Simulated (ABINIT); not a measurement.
**BeTe (F-43m): least direct gap against volume**

The cell of BeTe (F-43m) is scaled evenly and the response computed anew at each volume, on one mesh.

Symmetry: F-43m, No. 216, cubic system. Conventional cell: a = 5.540 Å, b = 5.540 Å, c = 5.540 Å, α = 90.00°, β = 90.00°, γ = 90.00°. Te on site c has 4 Be at 2.40 Å as nearest neighbours. Around Be on site a lie 4 Te at 2.40 Å.

Method: ABINIT 10.8.3, PBE, independent particles, k-mesh 10×10×10, Lorentzian half width 0.04 eV.

Launch of the response step: `optic optic.abi`. The series took 4.3 min in all, its band step included, on 4 threads of Intel(R) Xeon(R) Processor @ 2.70GHz, on a shared host.

| V/V₀ | V (Å³, primitive cell) | least direct gap (eV) |
| --- | --- | --- |
| 0.94 | 39.96 | 3.5458 |
| 0.97 | 41.23 | 3.5785 |
| 1.00 | 42.51 | 3.6072 |
| 1.03 | 43.78 | 3.6322 |
| 1.06 | 45.06 | ? |

For small changes the quantity should be close to linear in ln V.

Working, on the rows shown:

| x = ln(V/V₀) | y = least direct gap |
| --- | --- |
| -0.0618754 | 3.5458 |
| -0.0304592 | 3.5785 |
| 0 | 3.6072 |
| 0.0295588 | 3.6322 |

Means: x̄ = -0.015694, ȳ = 3.5909. Σ(x − x̄)(y − ȳ) = 0.004391, Σ(x − x̄)² = 0.004645. Slope = 0.004391 / 0.004645 = 0.9453; intercept = ȳ − slope · x̄ = 3.6058. The line misses the rows shown by at most 0.0015 eV.

Q: Fill in the last column of the withheld row.

A: At x = 0.058269 the line gives y = 3.6608 eV. The run gave 3.6538 eV, so the extrapolation is off by 0.007 eV, 7 % of the range in the table. Beyond its data the fit drifts from the curve.

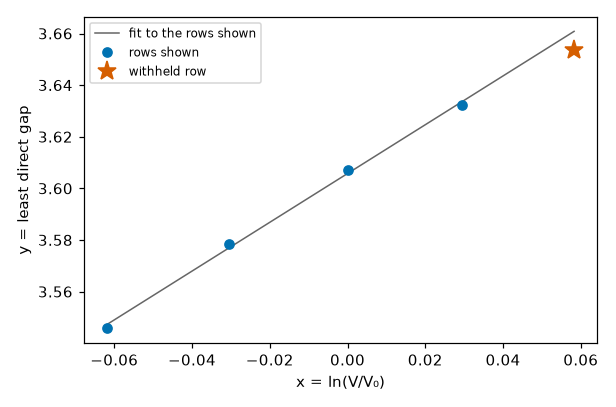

Between the rows on either side of x = 0 the slope is (3.6322 − 3.5785) / (0.029559 − (-0.030459)) = 0.8947. That is a volume deformation potential of 0.9 eV: the least direct gap on this mesh narrows by 9 meV for each per cent of compression. The cell comes from an older database entry, whose edges can be off by a per cent or so. PBE gaps are as a rule too small. Spin-orbit coupling is left out.
